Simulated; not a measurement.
# C₂H₅ClSSi: a spread of methods and bases

How do the results and run time of C₂H₅ClSSi respond when the settings are drawn wide?

Computed with an electronic-structure code, Gaussian basis. Level: the settings change from run to run.

### 1 The relaxed structure

The structure was relaxed beforehand with PBE0-D4 in a triple-zeta def2 set.

SMILES `C=C[SiH](S)Cl`, 10 atoms, charge 0, spin multiplicity 1.

Atoms are counted from 1 here; the program's logs count them from 0.

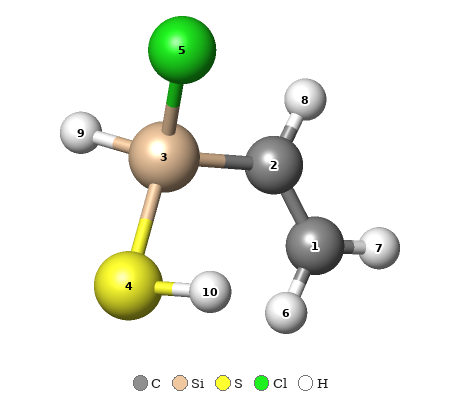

The geometry (carbon grey, silicon light orange, sulfur yellow, chlorine green, hydrogen white); atoms are numbered from 1 in the order of the file.

### 2 wB97X-V/6-31G

Options: atoms shaken by 0.03 Å, relativity set to none.

The input, in.yaml:

```yaml
crystal:
  periodic: [false, false, false]
  atoms:
    - {symbol: C, position_ang: [-1.458951, 0.345749, -0.690478]}
    - {symbol: C, position_ang: [-0.332581, 0.860993, -0.187734]}
    - {symbol: Si, position_ang: [0.906161, -0.057683, 0.805620]}
    - {symbol: S, position_ang: [0.694720, -2.192641, 0.607260]}
    - {symbol: Cl, position_ang: [2.804768, 0.585152, 0.149052]}
    - {symbol: H, position_ang: [-1.643977, -0.720287, -0.596387]}
    - {symbol: H, position_ang: [-2.254343, 0.939391, -1.240242]}
    - {symbol: H, position_ang: [-0.160972, 1.958876, -0.313816]}
    - {symbol: H, position_ang: [0.823352, 0.199079, 2.254826]}
    - {symbol: H, position_ang: [0.842965, -2.060918, -0.771755]}
basis:
  gaussian: {orbitals: 6-31G}
hamiltonian: {xc: {name: wB97X-V}, pseudopotentials: {relativity: none}}
output: {forces: true}
```

Launch:

```bash
$ dft run in.yaml --threads 4 --pin off --events-out ev --progress --plain --max-ram 10444MiB
```

Log (excerpt; [...] marks lines left out):

```text
Functional definition: wB97X-V
  name "wB97X-V"
  cite "Mardirossian & Head-Gordon, Phys. Chem. Chem. Phys. 16, 9904 (2014) doi:10.1039/C3CP54374A"
  cite "Becke, J. Chem. Phys. 107, 8554 (1997) doi:10.1063/1.475007"
  cite "Vydrov & Van Voorhis, J. Chem. Phys. 133, 244103 (2010) doi:10.1063/1.3521275"
[...]
      + integral(e_c_pw_opposite_spin*poly(b97_u_opposite, cos0, cos1)) + vv10(b, c)
834 factors; integrals over basis functions are off by at most 3.0e-4 eV
295 factors; integrals over basis functions are off by at most 4.7e-6 eV
[...]
mean field -33382.62127532 eV, -1226.7887043147 hartree, gradient 1.3e-5 eV, S^2 0.000000; 0 other end points of the search recorded, 0 dependent functions left out
[...]
reference -33382.62127366 eV, -1226.7887042535 hartree; 32, 32 occupied and 35, 35 virtual orbitals, 834 factors
Total energy: -33382.62127366 eV, -1226.7887042535 hartree
Atom 0 at    -1.458951     0.345749    -0.690478 Å, force    -0.954330     0.232230    -0.728076 eV/Å
Atom 1 at    -0.332581     0.860993    -0.187734 Å, force    -0.627912     1.855706    -0.594460 eV/Å
Atom 2 at     0.906161    -0.057683     0.805620 Å, force    -0.368645     0.107772     1.029286 eV/Å
Atom 3 at     0.694720    -2.192641     0.607260 Å, force     0.028911    -0.486247    -0.905161 eV/Å
Atom 4 at     2.804768     0.585152     0.149052 Å, force     1.070878     0.348199    -0.344521 eV/Å
Atom 5 at    -1.643977    -0.720287    -0.596387 Å, force    -0.274294    -0.140117    -0.018247 eV/Å
Atom 6 at    -2.254343     0.939391    -1.240242 Å, force     1.169789    -0.646260     0.731051 eV/Å
Atom 7 at    -0.160972     1.958876    -0.313816 Å, force     0.015788    -0.846530     0.157381 eV/Å
Atom 8 at     0.823352     0.199079     2.254826 Å, force     0.034370     0.149453     0.302536 eV/Å
Atom 9 at     0.842965    -2.060918    -0.771755 Å, force    -0.094556    -0.574207     0.370211 eV/Å
Dipole moment:    -0.647161     0.219599    -0.178437 e Å
```

Wall time 1.6 s (4 threads of AMD EPYC 9R45, shared host).

Largest force 2.047 eV/Å, dipole 3.39 D.

### 3 BHLYP/ANO-RCC-VTZP

This run has high accuracy.

The input, in.yaml:

```yaml
crystal:
  periodic: [false, false, false]
  atoms:
    - {symbol: C, position_ang: [-1.456469, 0.348788, -0.696493]}
    - {symbol: C, position_ang: [-0.365972, 0.901949, -0.174461]}
    - {symbol: Si, position_ang: [0.902550, -0.039807, 0.788410]}
    - {symbol: S, position_ang: [0.680177, -2.143369, 0.591824]}
    - {symbol: Cl, position_ang: [2.750618, 0.602087, 0.143007]}
    - {symbol: H, position_ang: [-1.663060, -0.712234, -0.589655]}
    - {symbol: H, position_ang: [-2.188192, 0.932327, -1.247757]}
    - {symbol: H, position_ang: [-0.201422, 1.970043, -0.308475]}
    - {symbol: H, position_ang: [0.838160, 0.213165, 2.245256]}
    - {symbol: H, position_ang: [0.786710, -2.124148, -0.748653]}
basis:
  gaussian: {orbitals: ANO-RCC-VTZP}
hamiltonian: {xc: {name: BHLYP}}
accuracy: high
```

Same command.

Log:

```text
Functional definition: BHLYP
  name "BHLYP"
  cite "Becke, J. Chem. Phys. 98, 1372 (1993) doi:10.1063/1.464304"
  cite "Becke, Phys. Rev. A 38, 3098 (1988) doi:10.1103/PhysRevA.38.3098"
  cite "Lee, Yang & Parr, Phys. Rev. B 37, 785 (1988) doi:10.1103/PhysRevB.37.785"
  parameter a = 0.5
  exchange = (1 - a)*b88_x + a*exact_x
  correlation = lyp_c
4333 factors; integrals over basis functions are off by at most 3.9e-9 eV
mean field evaluation 1: about -33475.3280 eV, gradient 4.0e1 eV
mean field evaluation 2: about -33476.4721 eV, gradient 3.3e1 eV
mean field evaluation 4: about -33479.1731 eV, gradient 1.2e0 eV
mean field evaluation 8: about -33479.5963 eV, gradient 3.3e-1 eV
mean field evaluation 16: about -33479.5966 eV, gradient 1.0e-4 eV
mean field -33479.59664853 eV, -1230.3524835480 hartree, gradient 9.3e-8 eV, S^2 0.000000; 0 other end points of the search recorded, 0 dependent functions left out
reference -33479.59668199 eV, -1230.3524847774 hartree; 32, 32 occupied and 200, 200 virtual orbitals, 4333 factors
Total energy: -33479.59668199 eV, -1230.3524847774 hartree
Relativity: scalar
```

It took 35 s on 4 threads of AMD EPYC 9R45, shared host; peak memory 1.9 GiB.

### 4 r2SCAN/6-31G*

This run has high accuracy.

Edit in.yaml of step 3 so:

```diff
@@ -14,4 +14,5 @@
 basis:
-  gaussian: {orbitals: ANO-RCC-VTZP}
-hamiltonian: {xc: {name: BHLYP}}
+  gaussian: {orbitals: "6-31G*"}
+hamiltonian: {xc: {name: r2SCAN}}
 accuracy: high
+output: {forces: true}
```

The command is unchanged.

Log (excerpt; [...] marks lines left out):

```text
Functional definition: r2SCAN
  name "r2SCAN"
  cite "Furness, Kaplan, Ning, Perdew & Sun, J. Phys. Chem. Lett. 11, 8208 (2020) doi:10.1021/acs.jpclett.0c02405"
  cite "Furness, Kaplan, Ning, Perdew & Sun, J. Phys. Chem. Lett. 11, 9248 (2020) doi:10.1021/acs.jpclett.0c03077"
  parent r2scan
[...]
2138 factors; integrals over basis functions are off by at most 5.0e-9 eV
[...]
mean field -33387.66517095 eV, -1226.9740640603 hartree, gradient 2.7e-8 eV, S^2 0.000000; 0 other end points of the search recorded, 0 dependent functions left out
[...]
reference -33387.66517164 eV, -1226.9740640856 hartree; 32, 32 occupied and 65, 65 virtual orbitals, 2138 factors
Total energy: -33387.66517164 eV, -1226.9740640856 hartree
Atom 0 at    -1.456469     0.348788    -0.696493 Å, force    -0.415215    -0.203158    -0.205945 eV/Å
Atom 1 at    -0.365972     0.901949    -0.174461 Å, force     0.437341     0.189313     0.194251 eV/Å
Atom 2 at     0.902550    -0.039807     0.788410 Å, force    -0.144691     0.062436     0.234627 eV/Å
Atom 3 at     0.680177    -2.143369     0.591824 Å, force    -0.025356    -0.171828     0.111500 eV/Å
Atom 4 at     2.750618     0.602087     0.143007 Å, force     0.299334     0.116809    -0.102744 eV/Å
Atom 5 at    -1.663060    -0.712234    -0.589655 Å, force    -0.062937    -0.136950    -0.009527 eV/Å
Atom 6 at    -2.188192     0.932327    -1.247757 Å, force    -0.119168     0.062113    -0.077687 eV/Å
Atom 7 at    -0.201422     1.970043    -0.308475 Å, force     0.023822     0.161239    -0.026319 eV/Å
Atom 8 at     0.838160     0.213165     2.245256 Å, force     0.011703    -0.008740     0.057012 eV/Å
Atom 9 at     0.786710    -2.124148    -0.748653 Å, force    -0.004834    -0.071235    -0.175168 eV/Å
Dipole moment:    -0.447976     0.145508    -0.225288 e Å
```

It took 2.9 s on 4 threads of AMD EPYC 9R45, shared host.

Largest force 0.515 eV/Å, dipole 2.51 D.

### 5 CAM-B3LYP/aug-pcseg-2

Options: density fitting with cc-pVTZ-jkfit, D4 dispersion, the search for lower states set to light.

Edit in.yaml of step 4 so:

```diff
@@ -14,5 +14,5 @@
 basis:
-  gaussian: {orbitals: "6-31G*"}
-hamiltonian: {xc: {name: r2SCAN}}
-accuracy: high
+  gaussian: {orbitals: aug-pcseg-2, fitting: {mean_field: cc-pVTZ-jkfit}}
+hamiltonian: {xc: {name: CAM-B3LYP}, dispersion: d4}
+scf: {lower_state_search: light}
 output: {forces: true}
```

Same command.

Log (excerpt; [...] marks lines left out):

```text
Functional definition: CAM-B3LYP
  name "CAM-B3LYP"
  cite "Yanai, Tew & Handy, Chem. Phys. Lett. 393, 51 (2004) doi:10.1016/j.cplett.2004.06.011"
  cite "Iikura, Tsuneda, Yanai & Hirao, J. Chem. Phys. 115, 3540 (2001) doi:10.1063/1.1383587"
  cite "Becke, Phys. Rev. A 38, 3098 (1988) doi:10.1103/PhysRevA.38.3098"
  cite "Lee, Yang & Parr, Phys. Rev. B 37, 785 (1988) doi:10.1103/PhysRevB.37.785"
  cite "Vosko, Wilk & Nusair, Can. J. Phys. 58, 1200 (1980) doi:10.1139/p80-159"
[...]
  # Exact exchange under (alpha + beta erf(omega r))/r, Becke's under what is left of 1/r.
[...]
671 factors; integrals over basis functions are off by at most 9.4e-1 eV
671 factors; integrals over basis functions are off by at most 1.4e-2 eV
[...]
mean field -33395.08299405 eV, -1227.2466640310 hartree, gradient 5.6e-5 eV, S^2 0.000000; 0 other end points of the search recorded, 0 dependent functions left out
[...]
Atom 0 at    -1.456469     0.348788    -0.696493 Å, force     0.107076     0.072082     0.053349 eV/Å
Atom 1 at    -0.365972     0.901949    -0.174461 Å, force    -0.151212    -0.055455    -0.074066 eV/Å
Atom 2 at     0.902550    -0.039807     0.788410 Å, force    -0.089201     0.056316     0.177010 eV/Å
Atom 3 at     0.680177    -2.143369     0.591824 Å, force     0.027603     0.023180    -0.119587 eV/Å
Atom 4 at     2.750618     0.602087     0.143007 Å, force     0.035859     0.009049    -0.012772 eV/Å
Atom 5 at    -1.663060    -0.712234    -0.589655 Å, force     0.016677     0.130769    -0.021658 eV/Å
Atom 6 at    -2.188192     0.932327    -1.247757 Å, force     0.085040    -0.063391     0.061483 eV/Å
Atom 7 at    -0.201422     1.970043    -0.308475 Å, force    -0.028942    -0.116278     0.008255 eV/Å
Atom 8 at     0.838160     0.213165     2.245256 Å, force     0.009872    -0.012004    -0.159344 eV/Å
Atom 9 at     0.786710    -2.124148    -0.748653 Å, force    -0.012772    -0.044268     0.087330 eV/Å
Dipole moment:    -0.378732     0.095015    -0.165709 e Å
```

It took 3.7 s on 4 threads of AMD EPYC 9R45, shared host; peak memory 1.4 GiB.

Largest force 0.206 eV/Å, dipole 2.04 D.

### 6 revPBE/aug-cc-pVDZ

This run has charge +1, multiplicity 2, restricted open-shell orbitals, coordinates scaled by 0.96.

The input, in.yaml:

```yaml
crystal:
  periodic: [false, false, false]
  atoms:
    - {symbol: C, position_ang: [-1.398211, 0.334837, -0.668633]}
    - {symbol: C, position_ang: [-0.351333, 0.865871, -0.167482]}
    - {symbol: Si, position_ang: [0.866448, -0.038215, 0.756874]}
    - {symbol: S, position_ang: [0.652970, -2.057635, 0.568151]}
    - {symbol: Cl, position_ang: [2.640594, 0.578003, 0.137287]}
    - {symbol: H, position_ang: [-1.596538, -0.683745, -0.566069]}
    - {symbol: H, position_ang: [-2.100664, 0.895034, -1.197847]}
    - {symbol: H, position_ang: [-0.193365, 1.891241, -0.296136]}
    - {symbol: H, position_ang: [0.804634, 0.204639, 2.155446]}
    - {symbol: H, position_ang: [0.755241, -2.039182, -0.718707]}
basis:
  gaussian: {orbitals: aug-cc-pVDZ}
total_charge: 1
magnetization: {spin_polarized: false, initial_magnetization: 1}
hamiltonian: {xc: {name: revPBE}}
```

Launched as before.

Log (excerpt; [...] marks lines left out):

```text
Functional definition: revPBE
  name "revPBE"
  cite "Zhang & Yang, Phys. Rev. Lett. 80, 890 (1998) doi:10.1103/PhysRevLett.80.890"
  cite "Perdew, Burke & Ernzerhof, Phys. Rev. Lett. 77, 3865 (1996) doi:10.1103/PhysRevLett.77.3865"
[...]
1774 factors; their error is unknown
[...]
mean field -33376.12933374 eV, -1226.5501298618 hartree, gradient 8.5e-6 eV, S^2 0.750000; 10 other end points of the search recorded, 0 dependent functions left out
reference -33376.12944697 eV, -1226.5501340230 hartree; 32, 31 occupied and 140, 141 virtual orbitals, 1774 factors
Total energy: -33376.12944697 eV, -1226.5501340230 hartree
```

Run time: 12 s. Hardware: 4 threads of AMD EPYC 9R45, shared host; peak memory 0.69 GiB.

(Continued in part 2 of 2.)
